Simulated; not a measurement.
# Atoms in AlAu

AlAu (space group Pmma, No. 51), with a = 4.680 Å, b = 2.969 Å and c = 4.596 Å. The picture shows the structure after relaxing cell and atoms with PBEsol.

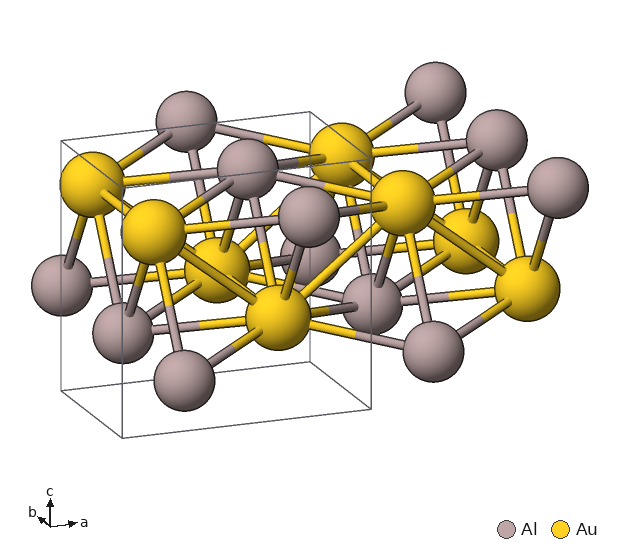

The frame is the conventional cell.

Each Al has eight Au neighbours, 2.73–2.81 Å away. Around each Au lie eight Al and four Au, at the corners of a distorted anticuboctahedron, eight at 2.73–2.81 Å and four at 2.97 Å.

The conventional cell holds 2 formula units in 63.8 Å³, which makes a density of 11.65 g/cm³. The structure is taken as given: this run doesn't tell whether it is the form that the compound takes at room conditions.

Measured cost: 9.5 s on 4 threads of Intel Xeon 6975P-C (Granite Rapids), shared host (cell relaxation, PBEsol, AlAu, 4 atoms, k-mesh 10×14×10, cutoff 420 eV).
